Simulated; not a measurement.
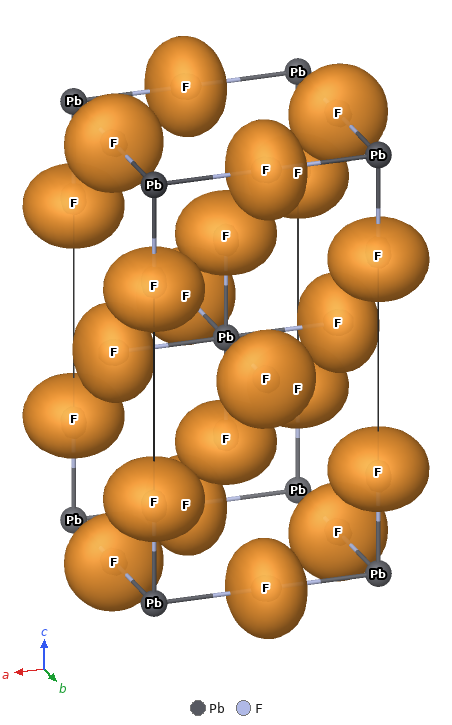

Figure 1: PbF4. Isosurface of the ELF at 0.65 (orange), seen at an oblique angle. Core shells and regions of very low density are left out. Sticks mark near contacts.

Space group I4/mmm.

Level of theory: DFT PBE+D3(BJ), scalar-relativistic, plane waves, PAW.

In a PAW calculation such maps are meaningful between the atoms, not at the nuclei.

```
Pb F
1.0
     4.35449    0.00000    0.00000
     0.00000    4.35449    0.00000
     0.00000    0.00000    8.23687
Pb F
2 8
Direct
  0.00000 0.00000 0.00000
  0.50000 0.50000 0.50000
  0.00000 0.00000 0.24169
  0.50000 0.50000 0.74169
  0.00000 0.00000 0.75831
  0.50000 0.50000 0.25831
  0.00000 0.50000 0.00000
  0.50000 0.00000 0.50000
  0.50000 0.00000 0.00000
  0.00000 0.50000 0.50000
```

**What do the ELF domains correspond to?**

The surface consists of eight regions wrapped around F (the valence shell of each), counted in one cell of 10 atoms. Regions shared between cells count once.

Values along the shortest contacts:
Pb–F (1.99 Å): the ELF peaks at about 0.70 in the valence shell of F, 0.5 Å from its nucleus, and drops to about 0.25 between the two atoms; no localised pair shows between them. Pb–F (2.18 Å): the ELF is about 0.15 at the midpoint (no localised pair shows between them).

**Metal or insulator at this level of theory?**

It is gapped, with a Kohn–Sham gap of 2.0 eV on the k-point mesh, an upper bound to the gap of this method.

The PBE+D3(BJ) single point behind this (5 atoms in its input) took 20 s (wall time) on one thread of Arm Neoverse V1, with a peak memory of 0.48 GiB. The command was `dft run input.yaml --threads 1 --pin off --max-ram 2048MiB --backend cpu --events-out ev --progress --plain --runs-dir out`. The host was shared, so the time is rough. The program was a development build.
